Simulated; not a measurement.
## Run report: CoSi, geometry relaxation (part 1 of 2)

- system: CoSi (P6/mmm, 6 atoms in the cell)
- method: DFT PBE, scalar-relativistic, plane waves, PAW, no spin polarisation

The structure was made by swapping elements on the sites of another compound; it need not be a known phase. It belongs to a series of runs on one base structure; here: Sn -> Si on all its sites, cell and atoms relaxed.

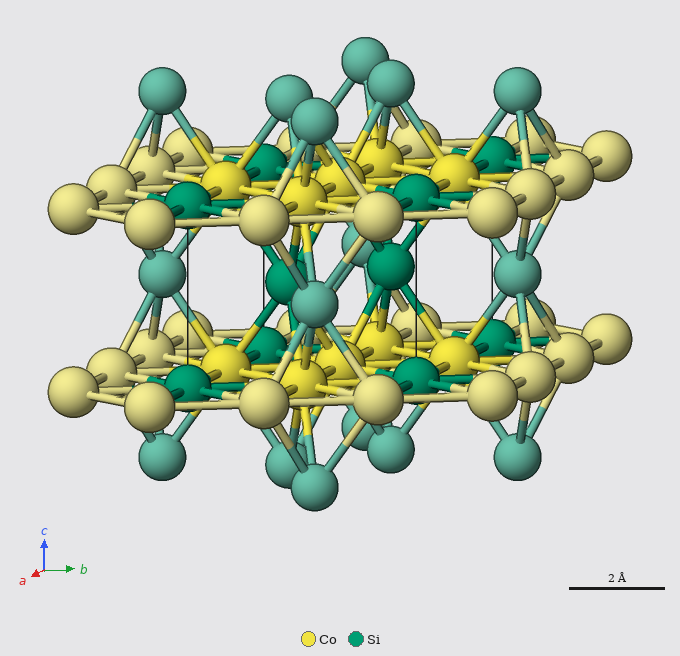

Figure 1. The input geometry (ball-and-stick view of the cell of the calculation, seen slightly off an axis; neighbours outside the cell are drawn fainter).

**Results in brief**

- outcome: converged
- space group (tolerance 0.01 Å): P6/mmm (191)
- electrons treated: 63
- free energy: −17288.4363 eV
- Fermi energy: 13.895 eV
- gap on the k-point mesh: none (metallic)
- pressure: −0.03 GPa
- final volume: 75.55 Å³
- largest force (length of the vector) at the end: under 0.001 eV/Å
- final cell: a = 4.831 Å, b = 4.831 Å, c = 3.738 Å, α = 90.00°, β = 90.00°, γ = 120.00°
- hardware: 2 threads of Arm Neoverse V1, 24 GiB of memory available, shared host
- wall time: 16 s (CPU time 32 s)
- peak memory: 0.41 GiB

**Remarks**

The run has no spin polarisation, so a magnetic state may lie lower.

**Input**
```yaml
crystal:
  lattice:
    - [4.91646578, 0.0, 0.0]
    - [-2.45823289, 4.2577842623, 0.0]
    - [0.0, 0.0, 3.9266932563]
  atoms:
    - { symbol: Co, position: [0.0, 0.5, 0.0] }
    - { symbol: Co, position: [0.5, 0.5, 0.0] }
    - { symbol: Co, position: [0.5, 0.0, 0.0] }
    - { symbol: Si, position: [0.6666666667, 0.3333333333, 0.5] }
    - { symbol: Si, position: [0.3333333333, 0.6666666667, 0.5] }
    - { symbol: Si, position: [0.0, 0.0, 0.0] }
basis:
  ecutwfc: 420
kpoints:
  mp_grid: { grid: [6, 6, 6] }
hamiltonian:
  xc: pbe
scf:
  occupations: { method: gaussian, width: 0.1 }
output:
  forces: true
  stress: true
  eigenvalues: true
relax:
  adjacent_minimum: "off"
  f_tol: 0.05
  max_steps: 60
  cell: { stress_tol: 0.5 }
```

Run as:
```bash
dft run input.yaml --threads 2 --pin off --max-ram 5120MiB --backend cpu --events-out ev --progress --plain --runs-dir out
```

**The program's output**
```
Engine: dft, aarch64-unknown-linux-gnu
Pseudopotentials: kind: paw
Pseudopotential: Co, paw, valence charge 17, recommended cutoff 420 eV (normal), Co.paw
Pseudopotential: Si, paw, valence charge 4, recommended cutoff 420 eV (normal), Si.paw
Functional definition: PBE
  parameter kappa = 0.804
  parameter beta = 0.06672455060314922
  exchange = pbe_x(kappa = kappa, mu = beta*pi^2/3)
  correlation = pbe_c(beta = beta)
Crystal: 6 atoms, lattice volume = 82.198 Å³
Basis set: ecut = 420 eV, 1663 PW (Γ), exchange–correlation on 72×72×54 points (8 copies of the dense FFT grid, shifted against one another)
Bands: 38, of which v1, the nominal top of the filled ones, is band 32 counted from 1 (31 counted from 0)
Symmetry: 24 space group operations
Space group: P6/mmm (ITA 191), of the structure as read, at distance tolerance 4.3e-5 Å
k-points: 28 of 216
Non-local potential: Co, projectors of the file, l = 0: 3, l = 1: 2, l = 2: 3, l = 3: 1
Non-local potential: Si, projectors of the file, l = 0: 2, l = 1: 2, l = 2: 2
PAW form: soft (Blöchl's): semilocal exchange-correlation on the pseudo side does not see the compensation charge
PAW one-centre angular grid: Co, 590 points (default); XC on 64 Gauss nodes
PAW one-centre angular grid: Si, 110 points (default); XC on 64 Gauss nodes
Initial density: superposition of atomic densities (neutral atoms: chi_scale 0, normalization atom), corrected by the library's trained network
Initial wavefunctions: pseudopotential atomic-orbital guess
Functional: x = pbe(κ = 0.804, μ = 0.2195149727645171), c = pbe(β = 0.06672455060314922)
SCF iter   1: F=—  HF=-17288.108675 eV  |F-HF|=—  |Δ(HF+E_count)|=         —  Δρ=8.85e-3  dr2=5.39e-2  ethr=1.77e-3  ⟨swp⟩=6.4  Hψ=4236  notcnv=0
preconditioner: auto → Kerker (q_TF=auto, 2.610 Å⁻¹)  [metal: Δε(μ)=0.018 eV  Ē_g=5.505 eV  σ=0.100 eV  W_gap=0.10  n_scr=26 (ndim 8)  ℏωp=25.6 eV  f_vac=0.000  D(μ)=3.73/eV (n_scr^D=26)]
SCF iter   2: F=—  HF=-17288.103995 eV  |F-HF|=—  |Δ(HF+E_count)|=   4.68e-3  Δρ=3.13e-3  dr2=1.15e-2  ethr=8.55e-5  ⟨swp⟩=1.0  Hψ=1288  notcnv=0  defer=1
SCF iter   3: F=—  HF=-17288.102565 eV  |F-HF|=—  |Δ(HF+E_count)|=   1.43e-3  Δρ=1.27e-3  dr2=2.74e-3  ethr=1.83e-5  ⟨swp⟩=1.4  Hψ=1072  notcnv=0  defer=1
SCF iter   4: F=—  HF=-17288.102316 eV  |F-HF|=—  |Δ(HF+E_count)|=   2.49e-4  Δρ=4.52e-4  dr2=1.94e-4  ethr=4.34e-6  ⟨swp⟩=2.0  Hψ=1371  notcnv=0  defer=1
SCF iter   5: F=—  HF=-17288.102323 eV  |F-HF|=—  |Δ(HF+E_count)|=   7.32e-6  Δρ=1.87e-4  dr2=2.93e-5  ethr=3.07e-7  ⟨swp⟩=2.1  Hψ=1465  notcnv=0  defer=1
SCF iter   6: F=—  HF=-17288.102267 eV  |F-HF|=—  |Δ(HF+E_count)|=   5.62e-5  Δρ=7.39e-5  dr2=6.10e-6  ethr=4.65e-8  ⟨swp⟩=2.0  Hψ=1473  notcnv=0  defer=1
SCF iter   7: F=—  HF=-17288.102269 eV  |F-HF|=—  |Δ(HF+E_count)|=   2.30e-6  Δρ=3.92e-5  dr2=1.15e-6  ethr=9.69e-9  ⟨swp⟩=2.0  Hψ=1527  notcnv=0  defer=1
SCF iter   8: F=-17288.102269 eV  HF=-17288.102269 eV  |F-HF|=3.26e-9  |Δ(HF+E_count)|=   5.55e-8  Δρ=9.51e-6  dr2=7.29e-8  ethr=1.59e-10  ⟨swp⟩=7.1  Hψ=5035  notcnv=0
SCF 1 converged in 8 iterations: F = -17288.102269 eV  dr2 = 7.29e-8
  greatest PAW one-centre occupation: 1.000 electrons in one spin orbital (limit 2), on the Co atom at site 1 (counted from 0), in its partial waves of l = 1
relax step   1: F+E_penalty+E_count = -17288.10226900 eV  Δ(F+E_penalty+E_count) = +0.000e0 eV  max|allowed force component| = 4.163e-17 eV/Å  Δτ_max = 0.0000 Å  P = -12.949 GPa  Ω = 82.198 Å³  (8 SCF iters, dr2 threshold 1.00e-7 eV, accepted)
Crystal: 6 atoms, lattice volume = 78.128 Å³
Basis set: ecut = 420 eV, 1531 PW (Γ), exchange–correlation on 72×72×54 points (8 copies of the dense FFT grid, shifted against one another)
Initial density: handed on by an earlier stage of this run
Initial wavefunctions: those handed on with the density
iter 1 solved again at ethr=5.28e-5 eV; its pass at ethr=3.10e-3 eV (dr2=3.32e-2 eV) is discarded
SCF iter   1: F=—  HF=-17288.390403 eV  |F-HF|=—  |Δ(HF+E_count)|=         —  Δρ=4.67e-3  dr2=3.36e-2  ethr=5.28e-5  ⟨swp⟩=1.3  Hψ=4885  notcnv=0
preconditioner: auto → Kerker (q_TF=auto, 2.632 Å⁻¹)  [metal: Δε(μ)=0.025 eV  Ē_g=5.816 eV  σ=0.100 eV  W_gap=0.14  n_scr=26 (ndim 8)  ℏωp=26.2 eV  f_vac=0.000  D(μ)=3.42/eV (n_scr^D=26)]
SCF iter   2: F=—  HF=-17288.384505 eV  |F-HF|=—  |Δ(HF+E_count)|=   5.90e-3  Δρ=3.07e-3  dr2=1.97e-2  ethr=5.28e-5  ⟨swp⟩=1.0  Hψ=1064  notcnv=0
SCF iter   3: F=—  HF=-17288.379405 eV  |F-HF|=—  |Δ(HF+E_count)|=   5.10e-3  Δρ=9.92e-4  dr2=1.17e-3  ethr=3.13e-5  ⟨swp⟩=2.2  Hψ=1347  notcnv=0
SCF iter   4: F=—  HF=-17288.379124 eV  |F-HF|=—  |Δ(HF+E_count)|=   2.81e-4  Δρ=3.67e-4  dr2=1.45e-4  ethr=1.86e-6  ⟨swp⟩=2.0  Hψ=1614  notcnv=0
SCF iter   5: F=—  HF=-17288.379188 eV  |F-HF|=—  |Δ(HF+E_count)|=   6.41e-5  Δρ=3.56e-4  dr2=8.29e-5  ethr=2.30e-7  ⟨swp⟩=2.0  Hψ=1584  notcnv=0
SCF iter   6: F=—  HF=-17288.379192 eV  |F-HF|=—  |Δ(HF+E_count)|=   3.66e-6  Δρ=7.50e-5  dr2=6.60e-6  ethr=1.32e-7  ⟨swp⟩=2.5  Hψ=1491  notcnv=0
SCF iter   7: F=-17288.379193 eV  HF=-17288.379193 eV  |F-HF|=3.11e-8  |Δ(HF+E_count)|=   9.40e-7  Δρ=3.11e-5  dr2=5.43e-7  ethr=9.52e-10  ⟨swp⟩=3.8  Hψ=4885  notcnv=0
SCF 2 converged in 7 iterations: F = -17288.379193 eV  dr2 = 5.43e-7
  greatest PAW one-centre occupation: 1.000 electrons in one spin orbital (limit 2), on the Co atom at site 0 (counted from 0), in its partial waves of l = 1
relax step   2: F+E_penalty+E_count = -17288.37919307 eV  Δ(F+E_penalty+E_count) = -2.769e-1 eV  max|allowed force component| = 1.480e-16 eV/Å  Δτ_max = 0.0000 Å  P = -5.792 GPa  Ω = 78.128 Å³  energy of the carried Pulay correction = +1.937e-3 eV  (7 SCF iters, dr2 threshold 6.00e-7 eV, accepted)
Crystal: 6 atoms, lattice volume = 75.043 Å³
Basis set: ecut = 420 eV, 1465 PW (Γ), exchange–correlation on 72×72×54 points (8 copies of the dense FFT grid, shifted against one another)
iter 1 solved again at ethr=2.97e-5 eV; its pass at ethr=3.10e-3 eV (dr2=1.87e-2 eV) is discarded
SCF iter   1: F=—  HF=-17288.442713 eV  |F-HF|=—  |Δ(HF+E_count)|=         —  Δρ=4.12e-3  dr2=1.94e-2  ethr=2.97e-5  ⟨swp⟩=2.4  Hψ=5636  notcnv=0
preconditioner: auto → Kerker (q_TF=auto, 2.650 Å⁻¹)  [metal: Δε(μ)=0.013 eV  Ē_g=6.057 eV  σ=0.100 eV  W_gap=0.07  n_scr=26 (ndim 8)  ℏωp=26.8 eV  f_vac=0.000  D(μ)=3.24/eV (n_scr^D=26)]
SCF iter   2: F=—  HF=-17288.439164 eV  |F-HF|=—  |Δ(HF+E_count)|=   3.55e-3  Δρ=2.46e-3  dr2=1.03e-2  ethr=2.97e-5  ⟨swp⟩=1.0  Hψ=1064  notcnv=0
SCF iter   3: F=—  HF=-17288.436655 eV  |F-HF|=—  |Δ(HF+E_count)|=   2.51e-3  Δρ=6.10e-4  dr2=6.52e-4  ethr=1.64e-5  ⟨swp⟩=2.5  Hψ=1522  notcnv=0
SCF iter   4: F=—  HF=-17288.436508 eV  |F-HF|=—  |Δ(HF+E_count)|=   1.47e-4  Δρ=2.62e-4  dr2=7.34e-5  ethr=1.04e-6  ⟨swp⟩=2.0  Hψ=1615  notcnv=0
SCF iter   5: F=—  HF=-17288.436543 eV  |F-HF|=—  |Δ(HF+E_count)|=   3.44e-5  Δρ=2.20e-4  dr2=2.90e-5  ethr=1.16e-7  ⟨swp⟩=2.0  Hψ=1499  notcnv=0
SCF iter   6: F=—  HF=-17288.436544 eV  |F-HF|=—  |Δ(HF+E_count)|=   9.11e-7  Δρ=5.60e-5  dr2=2.42e-6  ethr=4.60e-8  ⟨swp⟩=2.2  Hψ=1481  notcnv=0
SCF iter   7: F=-17288.436544 eV  HF=-17288.436544 eV  |F-HF|=4.35e-8  |Δ(HF+E_count)|=   5.57e-8  Δρ=2.17e-5  dr2=5.43e-7  ethr=9.52e-10  ⟨swp⟩=6.6  Hψ=4869  notcnv=0
SCF 3 converged in 7 iterations: F = -17288.436544 eV  dr2 = 5.43e-7
relax step   3: F+E_penalty+E_count = -17288.43654364 eV  Δ(F+E_penalty+E_count) = -5.735e-2 eV  max|allowed force component| = 9.252e-17 eV/Å  Δτ_max = 0.0000 Å  P = +1.285 GPa  Ω = 75.043 Å³  energy of the carried Pulay correction = +3.471e-3 eV  (7 SCF iters, dr2 threshold 6.00e-7 eV, accepted)
Crystal: 6 atoms, lattice volume = 75.554 Å³
iter 1 solved again at ethr=8.66e-7 eV; its pass at ethr=3.10e-3 eV (dr2=5.46e-4 eV) is discarded
SCF iter   1: F=—  HF=-17288.438908 eV  |F-HF|=—  |Δ(HF+E_count)|=         —  Δρ=7.14e-4  dr2=5.57e-4  ethr=8.66e-7  ⟨swp⟩=3.0  Hψ=4992  notcnv=0
preconditioner: auto → Kerker (q_TF=auto, 2.647 Å⁻¹)  [metal: Δε(μ)=0.023 eV  Ē_g=5.994 eV  σ=0.100 eV  W_gap=0.13  n_scr=26 (ndim 8)  ℏωp=26.7 eV  f_vac=0.000  D(μ)=3.17/eV (n_scr^D=26)]
SCF iter   2: F=—  HF=-17288.438830 eV  |F-HF|=—  |Δ(HF+E_count)|=   7.82e-5  Δρ=4.19e-4  dr2=2.90e-4  ethr=8.66e-7  ⟨swp⟩=1.0  Hψ=1064  notcnv=0
SCF iter   3: F=—  HF=-17288.438758 eV  |F-HF|=—  |Δ(HF+E_count)|=   7.17e-5  Δρ=1.00e-4  dr2=1.99e-5  ethr=4.60e-7  ⟨swp⟩=2.4  Hψ=1507  notcnv=0
SCF iter   4: F=—  HF=-17288.438754 eV  |F-HF|=—  |Δ(HF+E_count)|=   4.14e-6  Δρ=3.67e-5  dr2=1.59e-6  ethr=3.16e-8  ⟨swp⟩=2.0  Hψ=1606  notcnv=0
SCF iter   5: F=—  HF=-17288.438755 eV  |F-HF|=—  |Δ(HF+E_count)|=   4.73e-7  Δρ=4.17e-5  dr2=9.79e-7  ethr=2.52e-9  ⟨swp⟩=2.1  Hψ=1584  notcnv=0
SCF iter   6: F=-17288.438755 eV  HF=-17288.438755 eV  |F-HF|=4.84e-8  |Δ(HF+E_count)|=   9.83e-9  Δρ=1.41e-5  dr2=1.12e-7  ethr=9.52e-10  ⟨swp⟩=3.1  Hψ=3993  notcnv=0
SCF 4 converged in 6 iterations: F = -17288.438755 eV  dr2 = 1.12e-7
relax step   4: F+E_penalty+E_count = -17288.43875463 eV  Δ(F+E_penalty+E_count) = -2.211e-3 eV  max|allowed force component| = 1.492e-16 eV/Å  Δτ_max = 0.0000 Å  P = -0.006 GPa  Ω = 75.554 Å³  energy of the carried Pulay correction = +3.213e-3 eV  (6 SCF iters, dr2 threshold 6.00e-7 eV, accepted)
Basis set: ecut = 420 eV, 1465 PW (Γ), exchange–correlation on 72×72×50 points (8 copies of the dense FFT grid, shifted against one another)
Initial wavefunctions: pseudopotential atomic-orbital guess (no wavefunctions were taken with the density)
iter 1 solved again at ethr=6.40e-7 eV; its pass at ethr=3.10e-3 eV (dr2=4.03e-4 eV) is discarded
SCF iter   1: F=—  HF=-17288.436481 eV  |F-HF|=—  |Δ(HF+E_count)|=         —  Δρ=3.45e-4  dr2=1.05e-5  ethr=6.40e-7  ⟨swp⟩=3.0  Hψ=6788  notcnv=0
preconditioner: auto → Kerker (q_TF=auto, 2.647 Å⁻¹)  [metal: Δε(μ)=0.025 eV  Ē_g=5.997 eV  σ=0.100 eV  W_gap=0.14  n_scr=26 (ndim 8)  ℏωp=26.7 eV  f_vac=0.000  D(μ)=3.20/eV (n_scr^D=26)]
SCF iter   2: F=—  HF=-17288.436278 eV  |F-HF|=—  |Δ(HF+E_count)|=   2.03e-4  Δρ=1.69e-4  dr2=2.35e-6  ethr=1.66e-8  ⟨swp⟩=2.0  Hψ=1530  notcnv=0
SCF iter   3: F=—  HF=-17288.436285 eV  |F-HF|=—  |Δ(HF+E_count)|=   7.24e-6  Δρ=2.16e-5  dr2=1.39e-7  ethr=3.73e-9  ⟨swp⟩=1.6  Hψ=1116  notcnv=0
SCF iter   4: F=—  HF=-17288.436285 eV  |F-HF|=—  |Δ(HF+E_count)|=   1.27e-8  Δρ=2.82e-6  dr2=6.37e-9  ethr=2.21e-10  ⟨swp⟩=2.1  Hψ=1726  notcnv=0
iter 5 did not close the SCF: its close was put off for the readings that it lacked (scf_convergence_deferred on its scf_iter line)
SCF iter   5: F=-17288.436285 eV  HF=-17288.436285 eV  |F-HF|=6.00e-10  |Δ(HF+E_count)|=   1.42e-9  Δρ=1.42e-6  dr2=2.93e-9  ethr=1.01e-11  ⟨swp⟩=2.2  Hψ=1604  notcnv=0
SCF iter   6: F=-17288.436285 eV  HF=-17288.436285 eV  |F-HF|=7.64e-11  |Δ(HF+E_count)|=  2.69e-10  Δρ=5.00e-7  dr2=1.96e-10  ethr=4.64e-12  ⟨swp⟩=2.5  Hψ=3445  notcnv=0
SCF 5 converged in 6 iterations: F = -17288.436285 eV  dr2 = 1.96e-10
relax step   5: F+E_penalty+E_count = -17288.43628527 eV  Δ(F+E_penalty+E_count) = +2.469e-3 eV  max|allowed force component| = 1.492e-16 eV/Å  Δτ_max = 0.0000 Å  P = -0.026 GPa  Ω = 75.554 Å³  stress off target by 3.24e-2 GPa  SCF on the basis re-selected at this cell (its energy is not comparable with the rows above)  (6 SCF iters)
```

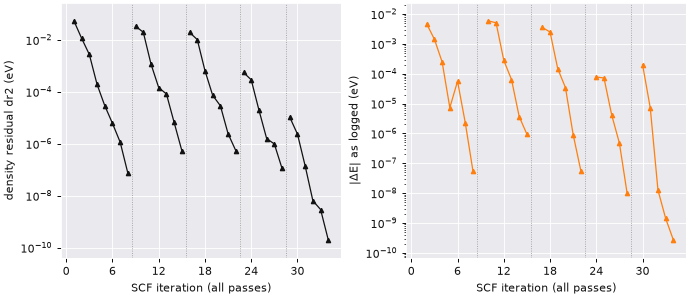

Figure 2. Convergence of the self-consistent field: density residual dr2 and size of the energy change against the SCF iteration. The dotted lines part the SCF passes of the relaxation: geometry steps, rejected trials and re-solves on a re-selected basis. The 5 passes take 6 to 8 iterations each, 34 in all.
